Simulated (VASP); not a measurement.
# Neighbours in SnS, shell by shell

SnS in the cubic space group Fm3̄m, with a = 5.794 Å. This is the relaxed structure, by r²SCAN in VASP.

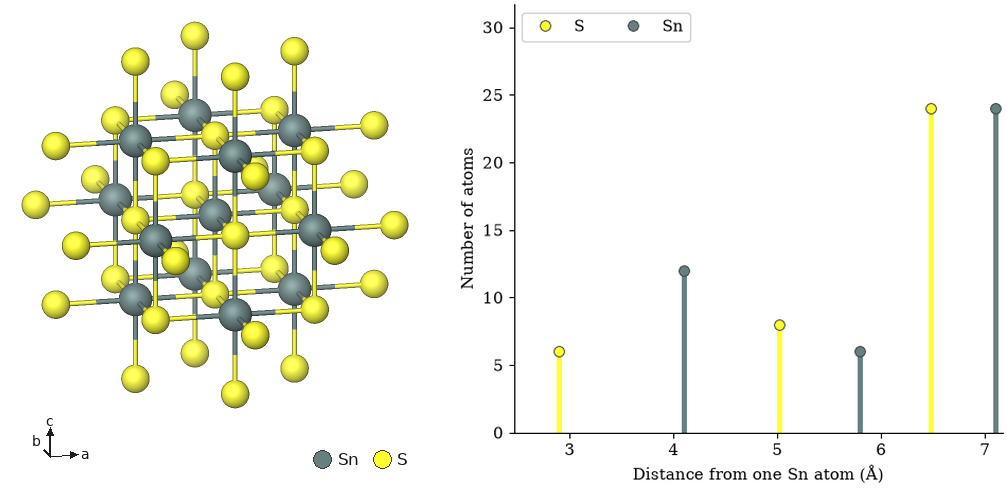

Counting outward from one Sn, the atoms come in shells: 6 S at 2.90 Å, 12 Sn at 4.10 Å, 8 S at 5.02 Å and 6 Sn at 5.79 Å. These are the distances at which a pair distribution function of the crystal peaks. The nearest other Sn atoms lie 4.10 Å away, 1.41 times as far as the first shell.

```
distance (Å)  element  atoms
       2.897        S      6
       4.097       Sn     12
       5.018        S      8
       5.794       Sn      6
       6.478        S     24
       7.096       Sn     24
```

Cost of the run (VASP, cell relaxation, r2SCAN, SnS, 2 atoms, k-mesh 6×6×6, cutoff 500 eV): 63 s of wall time on 4 MPI ranks of Intel Xeon Platinum 8488C (Sapphire Rapids), shared host.
